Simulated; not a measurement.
# The substitutional impurity Si_In in In2O3 (R-3c) at charge +1, part 2 of 2

One charge state (+1) of a substitutional impurity in In2O3 (R-3c), run in a cell of 80 host atoms with 1 In taken out and 1 Si put in.

Plane-wave PAW DFT, r2SCAN; relaxation and single points of a defect supercell at fixed charge in a uniform background.

So far: The structure; Geometry, r2SCAN.

## 2. Geometry, r2SCAN (continued)

Level of this step: plane-wave PAW DFT, r2SCAN; relaxation of all atoms of a defect supercell at fixed charge in a uniform background; PAW set soft_1.

Step by step:

```csv
step,energy less that of the first step (eV),largest force component (eV/Å)
1,0.0000,3.4798
2,-3.5879,2.1774
3,-4.8921,0.4216
4,-5.0168,0.7536
5,-5.0720,0.0661
6,-5.0751,0.0112
```

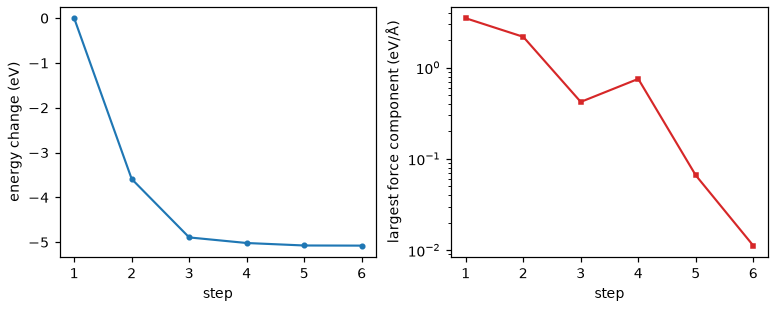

Energy and largest force along the relaxation.

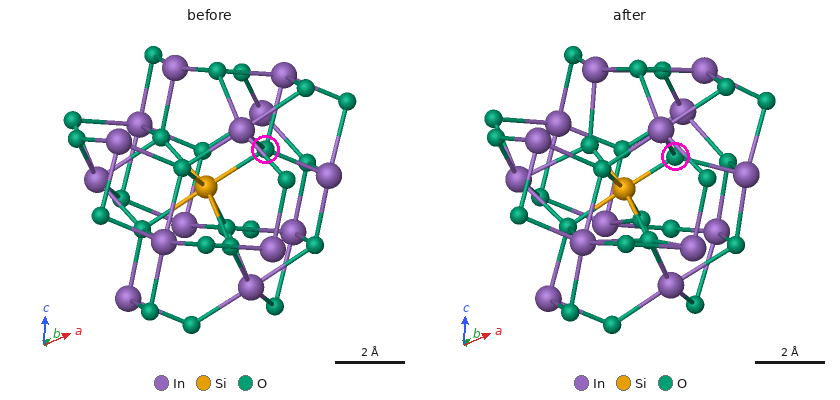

Before and after: the atoms that start within 5 Å of the centre. O50, which moves most, is ringed if it is among them.

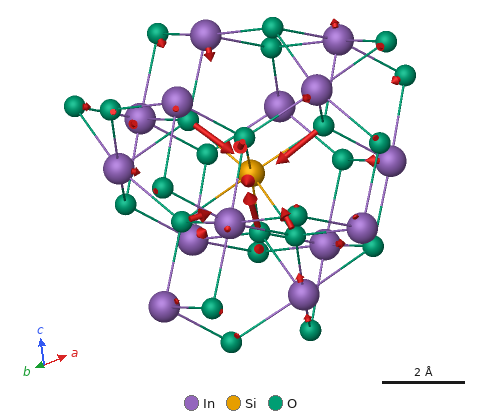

Displacements in the relaxation from the typed sites near the centre, exaggerated, the mean shift taken out; the longest in the cell stands for 0.41 Å.

The atoms that moved most (Å, from the sites as typed, ahead of the random displacement, the mean shift of all atoms taken out):

```csv
atom,dx,dy,dz,length
O50,-0.367,0.071,-0.179,0.414
O28,0.122,-0.353,-0.179,0.414
O19,0.244,0.282,-0.179,0.414
O27,0.151,0.050,0.115,0.197
O16,-0.119,0.106,0.115,0.196
O45,-0.032,-0.156,0.115,0.196
Si2,0.000,0.000,-0.151,0.151
In41,-0.079,-0.062,-0.057,0.115
```

The largest force component ends at 0.0112 eV/Å, within the tolerance of 0.02 eV/Å. The energy fell by 5.08 eV, counted from the randomly displaced start.

Neighbours of Si2 at the end:

```csv
atom,distance (Å)
O28,1.784
O50,1.784
O19,1.784
O27,1.968
O16,1.968
O45,1.968
In1,3.003
In34,3.153
In64,3.153
In54,3.153
```

## 3. Single point

The relaxed structure is kept and the sampling changed to a 2×2×2 shifted mesh. This run also reports how far each state near the gap is spread.

The sampling is now a 2×2×2 shifted mesh.

Input file qp1.point/input.yaml:

```yaml
crystal:
  checkpoint: "../qp1.relax.run"
  host: checkpoint
total_charge: 1
basis:
  ecutwfc: 500
  xc_grid: 2
hamiltonian:
  xc: r2scan
  pseudopotentials: { kind: paw, paw: { folder: soft_1 } }
kpoints:
  mp_grid: { grid: [2, 2, 2], shift: [0.5, 0.5, 0.5] }
scf:
  occupations: { method: fermi_dirac, width: 0.01 }
  max_iter: 100
output:
  forces: true
  eigenvalues: true
  charged_corrections:
    epsilon: [5.22, 5.22, 4.98]
    static_epsilon: [12.14, 12.14, 15.15]
    defect_position: [0.428533, 0.428533, 0.428533]
  eigenstates: { localisation: true }
  populations: true
  band_densities: [{ bands: [v1, v1] }, { bands: [c1, c1] }]
  write_density: true
  write_potential: true
  volumetric_format: npy
checkpoint:
  read: "../qp1.relax.run"
  write: "../qp1.point.run"
  compress: false
  write_wavefunctions: false
  write_every: 100000
```

Launch:

```
$ dft run input.yaml --threads 4 --pin off --max-ram 15073MiB --backend cpu --events-out ev --progress --plain --runs-dir out
```

Numbers of over 12 decimals in the logs are rounded to 6 here.

Output:

```text
[...]
crystal.checkpoint: the structure is that of <dir>, a `relax` run, at its step 6: its result, under r2scan at a charge of 1 e; 80 atoms read, 0 with a starting moment; crystal.structure_sha256 for this input is
[...]
Crystal: 80 atoms, lattice volume = 1020.616 Å³
Basis set: ecut = 500 eV, 25859 PW (Γ), exchange–correlation on 180×180×180 points (8 copies of the dense FFT grid, shifted against one another)
Bands: 427, of which v1, the nominal top of the filled ones, is band 347 counted from 1 (346 counted from 0)
Symmetry: 1 space group operations
[...]
k-points: 4 of 8 (time reversal used)
[...]
Stability of the state it starts from, as read at its close in the unpolarized treatment: not read negative (Ritz values of 1 − χ₀K, real part plus size of imaginary part, from 1.0 to 1.4, by its mixing steps under no symmetry)
[...]
SCF iter   6: F=-201932.777427 eV  HF=-201932.777427 eV  |F-HF|=1.57e-8  |Δ(HF+E_count)|=   1.05e-7  Δρ=2.31e-6  dr2=4.89e-8  dr2_τ=4.71e-9  ethr=1.44e-11  ⟨swp⟩=6.0  Hψ=10671  notcnv=0
SCF 1 converged in 6 iterations: F = -201932.777427 eV  dr2 = 4.89e-8
[...]
SCF converged after 6 iterations
Free energy (F): -201932.777427 eV
[...]
Internal energy: -201932.777427 eV  (E = F + TS)
E sigma→0 (E₀):  -201932.777427 eV
Fermi energy:    9.455747 eV
[...]
--- Forces (eV/Å), atoms counted from 1 ---
  atom   1  In    -0.00058695     0.00034370    -0.01102676
  atom   2  Si    -0.00017945     0.00054490    -0.02737537
  [... 13 atoms left out ...]
  atom  16  O     -0.01878464     0.02827542    -0.00673777
  [... 2 atoms left out ...]
  atom  19  O     -0.00664804     0.00097284     0.01135919
  [... 7 atoms left out ...]
  atom  27  O      0.03392455     0.00136518    -0.00797289
  atom  28  O      0.00576710     0.00606835     0.01231936
  [... 5 atoms left out ...]
  atom  34  In    -0.01175719    -0.00161662    -0.00182225
  [... 10 atoms left out ...]
  atom  45  O     -0.01551836    -0.03078600    -0.00704395
  [... 4 atoms left out ...]
  atom  50  O      0.00356934    -0.00761286     0.01089951
  [... 3 atoms left out ...]
  atom  54  In     0.00721026    -0.00727770    -0.00260850
  [... 26 atoms left out ...]
  max |Σ_I F_I| component: 1.20e-4 eV/Å
[...]
F Makov-Payne    = n/a  (the rows are of the electrons' constant alone; dft place-levels tells what screens the charge)
[...]
--- Band table (eV) ---
[...]
[... further k-points left out ...]
--- Löwdin populations: 80 sites ---
  site symbol       q [e]
     0     In     11.7310
     1     Si      2.3953
  [... 13 atoms left out ...]
    15      O      6.7547
  [... 2 atoms left out ...]
    18      O      6.7634
  [... 7 atoms left out ...]
    26      O      6.7547
    27      O      6.7634
  [... 5 atoms left out ...]
    33     In     11.7367
  [... 10 atoms left out ...]
    44      O      6.7547
  [... 4 atoms left out ...]
    49      O      6.7634
  [... 3 atoms left out ...]
    53     In     11.7367
  [... 26 atoms left out ...]
  spilling = 0.003791 (of n_electrons = 694.000000)
--- Band densities, each state counted as filled ---
  window                                       electrons  max residual (eV)  cut levels
  bands: [v1, v1]                               2.000000             2.7e-9           0
  bands: [c1, c1]                               2.000000             4.3e-5           0
```

Elapsed: 4.2 min, on 4 threads of Arm Neoverse V1, shared host; peak memory 9.4 GiB.

In the SCF lines HF is the Harris–Foulkes energy and dr2 the Hartree energy of the density residual, in eV; the loop may stop once dr2 is under the threshold and the program's other checks hold. Hψ counts applications of the Hamiltonian.

Under r2SCAN at a 2×2×2 shifted mesh the largest force component on this structure is 0.03 eV/Å.

States next to the filling edge at the first k-point, on the run's own zero (eigenstates.tsv). The participation number counts the atoms that a state is spread over, of 80; bands count from 0.

```csv
spin,band,energy (eV),occupation,participation,largest share on,share
both,341,8.257,2.00,32.2,O20,0.06
both,342,8.273,2.00,38.8,O59,0.05
both,343,8.300,2.00,39.7,O29,0.05
both,344,8.344,2.00,32.7,O19,0.07
both,345,8.399,2.00,16.2,O19,0.12
both,346,8.401,2.00,14.8,O28,0.13
both,347,10.497,0.00,79.0,In71,0.02
both,348,12.301,0.00,78.9,In71,0.02
both,349,13.480,0.00,68.1,In41,0.02
both,350,13.549,0.00,70.9,In53,0.02
both,351,13.601,0.00,41.9,In71,0.09
```

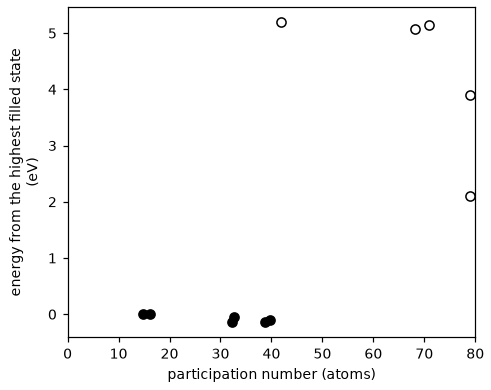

States next to the filling edge at the first k-point: energy against spread. Filled marks are occupied, open marks empty.

Under r2SCAN at the first k-point of a 2×2×2 shifted mesh, the highest filled state is spread over 15 of 80 atoms, and the lowest empty one, 2.10 eV above it, is spread over 79 of 80 atoms.

Valence electrons by atom (Löwdin), nearest atoms first, with the excess over far atoms of the same element, which can also hold differences between inequivalent host sites (the log counts sites from 0):

```csv
atom,distance from the centre (Å),electrons,excess
Si2,0.15,2.395,-
O19,1.72,6.763,-0.015
O28,1.72,6.763,-0.015
O50,1.72,6.763,-0.015
O27,2.07,6.755,-0.024
O16,2.07,6.755,-0.024
O45,2.07,6.755,-0.024
In1,3.16,11.731,-0.005
```

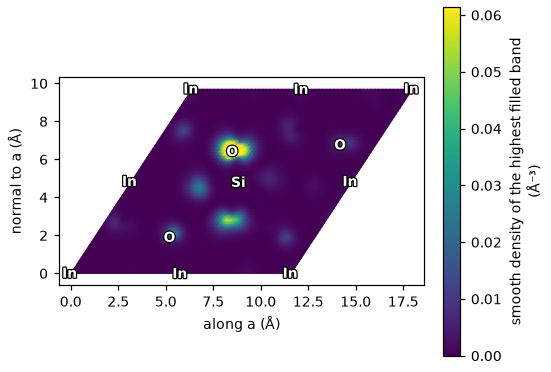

Smooth density of the highest filled band in the ac plane at fractional y = 0.429, through the centre, with atoms of Si and O and In within 0.45 Å of it.

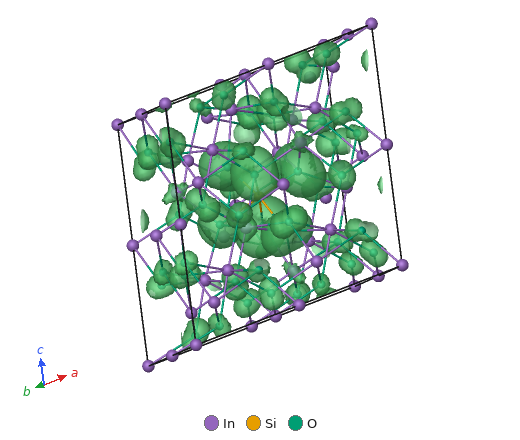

Surface of smooth density of the highest filled band = 0.0069 Å⁻³, which holds about 70 % of the integral of its size. Bonds to atoms that aren't drawn are left out.

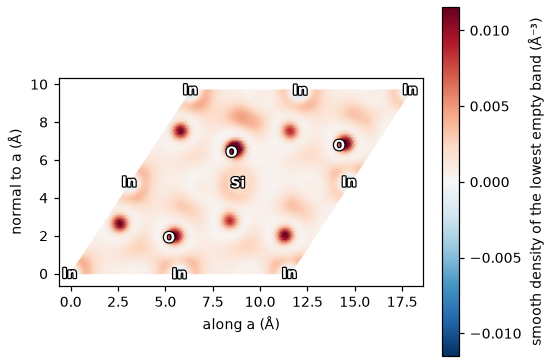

Smooth density of the lowest empty band in the ac plane at fractional y = 0.429, through the centre, with atoms of Si and O and In within 0.45 Å of it.

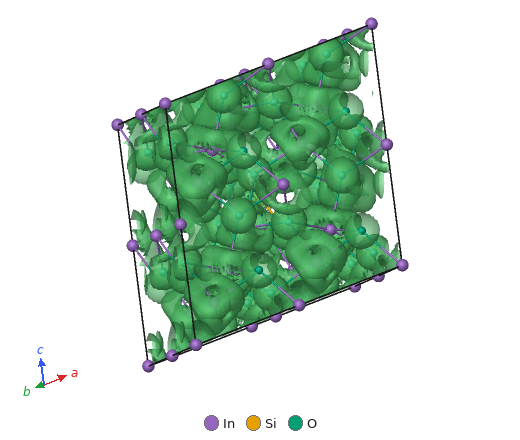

Surfaces of smooth density of the lowest empty band = ±0.0027 Å⁻³, which hold about 50 % of the integral of its size. The two colours are the two signs. Bonds to atoms that aren't drawn are left out.

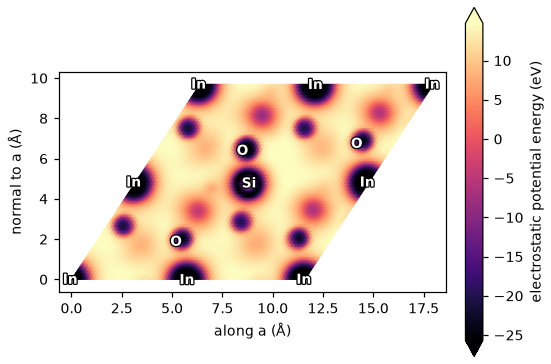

Electrostatic potential energy in the ac plane at fractional y = 0.429, through the centre, with atoms of Si and O and In within 0.45 Å of it. With pseudopotentials it is smooth inside the atoms' cores, unlike the true potential.

## 4. Summary of results

| Quantity | Value |
| --- | --- |
| charge | +1 |
| total moment | none, the run has no spin polarisation |
| energy gained in the first finished relaxation of this state as set up | 5.08 eV, from the randomly displaced start |
| largest displacement from the ideal sites | 0.41 Å |
| neighbours of Si2 | O 1.78, O 1.78, O 1.78, O 1.97, O 1.97, O 1.97 Å |
| move of Si2 off its site | 0.15 Å |
| highest filled state at the first k-point | spread over 15 of 80 atoms |
| lowest empty state at the first k-point | 2.10 eV above it, spread over 79 of 80 atoms |

At charge +1 the cell relaxes by 5.08 eV from its start (a figure that depends in part on that start) in its first finished relaxation; after the last one (r2SCAN) atoms stand up to 0.41 Å from the ideal sites; at the first k-point the highest filled state is spread over 15 of 80 atoms and the lowest empty one lies 2.10 eV above it. The energy fell by 5.075 eV from the randomly displaced start; against the sites as typed, O50 ends farthest off, by 0.41 Å, once the mean shift is taken out. Keep in mind: r2SCAN makes the gap too small and tends to spread out bound carriers; spin–orbit coupling, which can matter with heavy atoms, is left out.

[Logs are printed without paths, hosts, clocks, repeated set-up lines and the standing remarks that a program may print on its own settings, such as how far it seeks lower states.]

[Hosts, paths, dates, database ids (printed as entryN), source tags and the programs' standing remarks are cut or masked in the printed files.]

[A defect's name tells the site on which it was built; relaxed atoms can leave that site.]

[For some hosts the program warned that the k-mesh of the response run may be too coarse for force constants and the static dielectric constant; such warnings are not shown here.]
